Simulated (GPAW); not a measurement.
# SiC (Moissanite 3C): converging an optical spectrum

Aim: the local-field cutoff that the static response and the spectrum of SiC (Moissanite 3C) need.

Program: GPAW 26.7.0. Level of theory: DFT, PBE, plane-wave PAW (GPAW data sets), scalar-relativistic, RPA, optical limit. Results are calculated unless marked as measured.

## 1. The starting structure

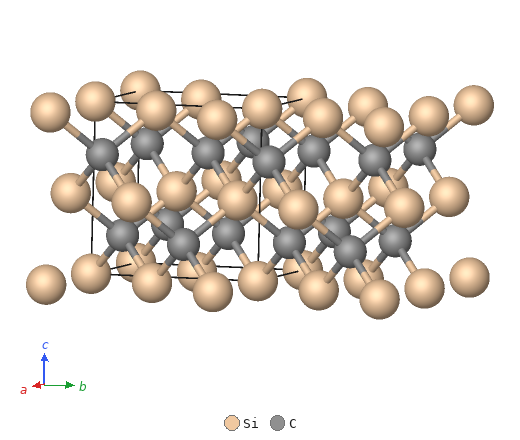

Start, viewed slightly off an axis; silicon light orange, carbon grey. 2×2×1 cells are drawn. This picture shows the conventional cell, with its axes. Bonds to atoms that aren't drawn are left out. Some periodic images of atoms are drawn too.

## 2. Ground state

The self-consistent density comes first; it also tells whether there is a gap, which decides the occupations and the need for a Drude term.

Contents of gs.py:

```python
from ase import Atoms
from ase.dft.bandgap import bandgap
from gpaw import GPAW, PW, FermiDirac

atoms = Atoms(['Si', 'C'],
              cell=[[0.000000000000, 2.179000000000, 2.179000000000],
                    [2.179000000000, 0.000000000000, 2.179000000000],
                    [2.179000000000, 2.179000000000, 0.000000000000]],
              scaled_positions=[[0.000000000000, 0.000000000000, 0.000000000000],
                                [0.750000000000, 0.750000000000, 0.750000000000]],
              pbc=[True, True, True])
atoms.calc = GPAW(mode=PW(550), xc='PBE', kpts={'size': (9, 9, 9), 'gamma': True},
                  occupations=FermiDirac(0.05), maxiter=150, txt='gs.txt')
print('energy (eV)', atoms.get_potential_energy())
print('Fermi level (eV)', atoms.calc.get_fermi_level())
print('valence electrons', atoms.calc.get_number_of_electrons())
print('gap (eV)', bandgap(atoms.calc, output=None)[0])
print('direct gap (eV)', bandgap(atoms.calc, direct=True, output=None)[0])
atoms.calc.write('gs.gpw')
```

Run with:

```sh
OMP_NUM_THREADS=1 python gs.py
```

Numbers of over 12 decimals in the logs are rounded to 6 here.

What it wrote:

```text
__  _  _
 | _ |_)|_||  |
 |__||  | ||/\| - 26.7.0

Versions:
  Python: 3.12.14
  ASE:    3.29.0
  Numpy:  2.5.5
  Scipy:  1.18.1
  Libxc:  7.0.0

Input parameters:
  mode=PW(ecut=550.0),
  kpts=MonkhorstPack(size=(9, 9, 9), gamma=True),
  maxiter=150,
  occupations=Occupations(name='fermi-dirac', width=0.05, fixmagmom=False),
  xc=XC(name='PBE')

Diagonalizing LCAO Hamiltonian
Converting LCAO to pw mode

[...]
|          6 |        15.550 |     0.000 |
|          7 |        15.550 |     0.000 |

Gap: 1.496 eV
Transition (v -> c):
  (s=0, k=0, n=3, [0.00, 0.00, 0.00]) -> (s=0, k=30, n=4, [0.44, 0.44, 0.00])
Direct/indirect transitions are different
Direct gap: 4.622 eV
Transition at: (s=0, k=30, n=3, [0.44, 0.44, 0.00])

--- standard output ---
energy (eV) -14.970628
Fermi level (eV) 8.993442
valence electrons 8.0
gap (eV) 1.495812
direct gap (eV) 4.622340
[key lines of the parts left out:]
Converged in 8 steps
Free energy:     -14.970628
dipole moment: (-8.048186, -8.048186, -8.048186)  # |e|*Ang
```

Elapsed: 5.4 s, on 1 thread of Arm Neoverse V1, shared host; peak memory 0.12 GiB.

There is a gap, 1.50 eV on this mesh (points off the mesh can give less), so no carriers' term is needed.

## 3. Bands for the response

At the fixed density, many empty bands are solved on the mesh of the response, since the spectrum sums over them.

Contents of nscf.py:

```python
from ase.dft.bandgap import bandgap
from gpaw import GPAW, FermiDirac

calc = GPAW('gs.gpw').fixed_density(kpts={'size': (16, 16, 16), 'gamma': True}, nbands=25, convergence={'bands': 19},
                                    occupations=FermiDirac(0.001), txt='nscf.txt')
print('gap (eV)', bandgap(calc, output=None)[0])
print('direct gap (eV)', bandgap(calc, direct=True, output=None)[0])
print('top band over the Fermi level (eV)', min(calc.get_eigenvalues(kpt=k)[18] for k in range(len(calc.get_ibz_k_points()))) - calc.get_fermi_level())
calc.write('full.gpw', mode='all')
```

Run with:

```sh
OMP_NUM_THREADS=1 python nscf.py
```

What it wrote:

```text
Diagonalizing LCAO Hamiltonian
Converting LCAO to pw mode
convergence criteria:
- Maximum integral of absolute [eigenst]ate change: 4e-08 eV^2 / valence electron
maximum number of iterations: 150

SCF iterations
|iter     |      energy | eigst |  dens |
|iter:   1||             | +3.18 |       |
|iter:   2||             | +1.41 |       |
|iter:   3||             | -1.00 |       |
|iter:   4||             | -2.69 |       |
|iter:   5||             | -4.69 |       |
|iter:   6||             | -6.19 |       |
|iter:   7||             | -7.47c|       |
SCF steps: 7
  __  _  _
 | _ |_)|_||  |
 |__||  | ||/\| - 26.7.0

Versions:
  Python: 3.12.14
  ASE:    3.29.0
  Numpy:  2.5.5
  Scipy:  1.18.1
  Libxc:  7.0.0

Input parameters:
  mode=PW(ecut=550.0),
  convergence={'bands': 19},
  gpts=array([18, 18, 18]),
  kpts=MonkhorstPack(size=(16, 16, 16), gamma=True),
  maxiter=150,
  nbands=25,
  occupations=Occupations(name='fermi-dirac', width=0.001, fixmagmom=False),
  parallel={},
  xc=XC(name='PBE')

--- standard output ---
gap (eV) 1.350157
direct gap (eV) 4.542540
top band over the Fermi level (eV) 32.398518
```

Run time: 39 s. Hardware: 1 thread; peak memory 0.18 GiB.

## 4. Dielectric function, RPA

Local fields let the induced charge screen the field inside the cell, which as a rule lowers ε, most along directions where the density is uneven.

Contents of df.py:

```python
from gpaw.response.df import DielectricFunction

df = DielectricFunction('full.gpw', frequencies={'type': 'nonlinear', 'domega0': 0.03, 'omega2': 8},
                        ecut=70,
                        eta=0.12,
                        nbands=19,
                        txt='df.txt')
for direction in ['x']:
    df.get_dielectric_function(xc='RPA', direction=direction, filename=f'df_{direction}.csv')
```

Run with:

```sh
OMP_NUM_THREADS=1 python df.py
```

What it wrote:

```text
Using integrator: PointIntegrator
NonLinearFrequencyDescriptor(from 0.000 to 58.017 eV, 484 points)
Nonperiodic BCs:  [False False False]
Using integrator: PointIntegrator
NonLinearFrequencyDescriptor(from 0.000 to 58.017 eV, 484 points)
Nonperiodic BCs:  [False False False]

Calculating chi0 body with:
    Ground state adapter containing:
    Number of spins: 1
    Number of kpoints: 4096
    Number of irreducible kpoints: 145
    Number of completely occupied states: 4
    Number of partially occupied states: 4

    Linear response parametrization:
    q_c: [0.0, 0.0, 0.0]
[...]
Calculating chi0 optical extensions with:
    Ground state adapter containing:
    Number of spins: 1
    Number of kpoints: 4096
    Number of irreducible kpoints: 145
    Number of completely occupied states: 4
    Number of partially occupied states: 4

    Linear response parametrization:
    Number of frequency points: 484
    Planewave cutoff: 70.0
    Number of bands: 19
    Number of planewaves: 27
    Broadening (eta): 0.12
Integrating chi0 head and wings.

Symmetries of q_c:
    Direct symmetries (Uq -> q): 24
    Indirect symmetries (TUq -> q): 24
In total 48 allowed symmetries.

145 groups of equivalent kpoints. 96.4599609375% reduction.

Integral kind: spectral function wings
```

Wall time 6.3 s (1 thread); peak memory 0.21 GiB.

The Im ε, E ∥ x has structure finer than the step of the table below, so its rows give means over 1 eV, whole bins alone (the curve runs from 0 to 14.0 eV). Peaks (eV: height): 6.9: 21.0, 8.3: 13.7.

Values under the direct gap are tails of Lorentzian lines. Im ε, E ∥ x against photon energy; means over each step:

```
photon energy (eV)  Im ε, E ∥ x
                 1       0.0263
                 2       0.0611
                 3        0.124
                 4        0.363
                 5         2.97
                 6         8.98
                 7         16.2
                 8         11.0
                 9         8.91
                10         6.40
                11         3.45
                12         3.15
                13         2.05
```

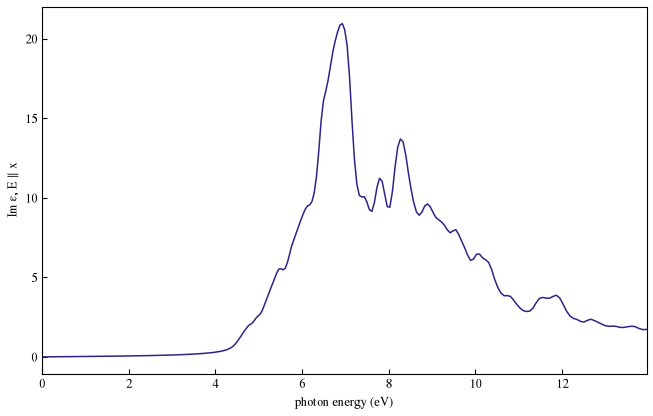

Im ε, E ∥ x, plotted against photon energy.

## 5. Local-field cutoff

This series holds local fields. The dielectric matrix grows with this cutoff, and its cost grows faster.

Edit df.py of step 4 so:

```diff
@@ -3,3 +3,3 @@
 df = DielectricFunction('full.gpw', frequencies={'type': 'nonlinear', 'domega0': 0.03, 'omega2': 8},
-                        ecut=70,
+                        ecut=20,
                         eta=0.12,
```

The other runs of the series differ from it in this setting alone.

```
local-field cutoff  electronic dielectric constant ε∞, mean over x, y and z (by symmetry where fewer were run)  against the last (%)  main peak (eV)  curve against the last (%)  time  memory (GiB)
             20 eV                                                                                       7.109                 +9.52            6.88                        14.1  45 s           0.2
             35 eV                                                                                       6.719                 +3.51            6.88                         6.2  45 s           0.2
             50 eV                                                                                       6.719                 +3.51            6.88                         6.2  45 s           0.2
             70 eV                                                                                        6.63                 +2.14            6.91                         3.5  45 s          0.21
             90 eV                                                                                       6.544                 +0.81            6.93                         1.4  46 s          0.25
            110 eV                                                                                       6.507                 +0.24            6.94                         0.4  46 s          0.27
            140 eV                                                                                       6.504                 +0.20            6.94                         0.3  46 s          0.29
            180 eV                                                                                       6.494                 +0.04            6.94                         0.1  49 s          0.48
            230 eV                                                                                       6.491                 +0.00            6.94                         0.0  55 s          0.82
```

The curve's departure is the area between Im ε of a run and of the last, over the area under the last, as far as both reach. Times are for 1 thread of Arm Neoverse V1, shared host, the bands' step included.

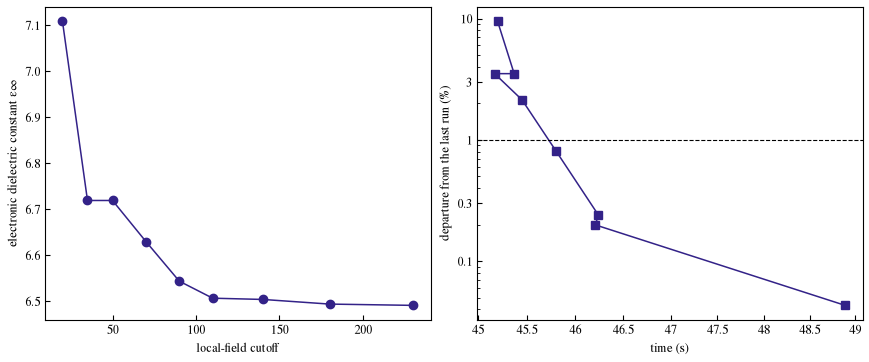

The result against the local-field cutoff, and its departure from the last run against time; the dashed line marks 1 %.

The Im ε has structure finer than the step of the table below, so its rows give means over 0.5 eV, whole bins alone (the curve runs from 0 to 14.0 eV). Peaks (eV: height): 20 eV 6.87: 22.7, 8.27: 16.1; 90 eV 6.93: 20.4, 8.27: 13.6; 230 eV 6.93: 20.0, 8.27: 13.4.

The runs together. Im ε against photon energy; means over each step:

```
photon energy (eV)   20 eV   90 eV  230 eV
               0.5  0.0141  0.0123  0.0121
               1.0  0.0292  0.0254  0.0250
               1.5  0.0466  0.0404  0.0398
               2.0  0.0680  0.0588  0.0579
               2.5  0.0963  0.0830  0.0818
               3.0   0.137   0.118   0.116
               3.5   0.205   0.175   0.173
               4.0   0.353   0.299   0.295
               4.5    1.20    1.01   0.996
               5.0    3.24    2.66    2.63
               5.5    6.39    5.22    5.15
               6.0    10.3    8.28    8.12
               6.5    17.8    14.5    14.0
               7.0    19.4    17.9    17.6
               7.5    10.9    9.87    9.74
               8.0    12.7    10.7    10.6
               8.5    12.3    11.1    11.1
               9.0    9.85    9.10    9.10
               9.5    7.96    7.87    7.90
              10.0    6.16    6.39    6.43
              10.5    4.30    4.80    4.86
              11.0    3.04    3.28    3.31
              11.5    3.49    3.53    3.54
              12.0    2.99    3.38    3.45
              12.5    2.11    2.35    2.37
              13.0    1.82    2.05    2.07
              13.5    1.72    1.91    1.94
```

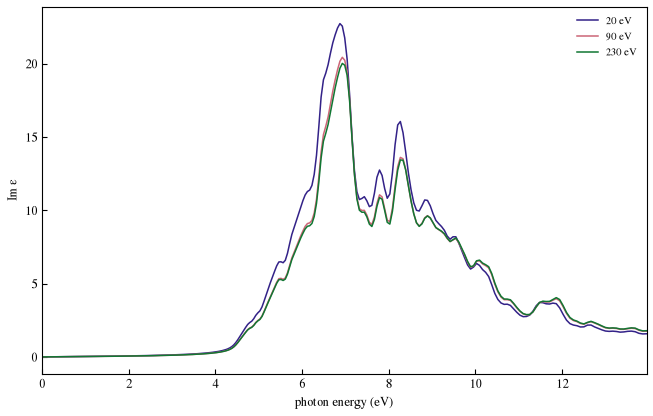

Im ε against photon energy.

From 90 eV on, the result stays within 1 % of the last run, at 83 % of its time. The whole curve is within 5 % from 70 eV on. The first run holds no local fields at all, since the cutoff lies under the shortest reciprocal vector.

## 6. Outcome

| Property | Result |
| --- | --- |
| local-field cutoff | 90 eV (6.544, 46 s) |

In words: Settings that hold the static response within 1 %: local-field cutoff: 90 eV. The cheapest run is off by 9.5 %. For the whole curve within 5 %: local-field cutoff: 70 eV. The other settings weren't varied here. Convergence concerns the numerics only. Excitons and phonon-assisted transitions are missing; PBE gaps are as a rule too small, which pulls the onset down and ε∞ up. The sum runs over mesh points, so small or evenly spaced maxima can still be ripples of the mesh.

[Machine, clock and banner lines and Python warnings are left out of the logs.]

[Logs are printed without paths, hosts, clocks, repeated set-up lines and the standing remarks that a program may print on its own settings, such as how far it seeks lower states.]

[Hosts, paths, dates, database ids (printed as entryN), source tags and the programs' standing remarks are cut or masked in the printed files.]
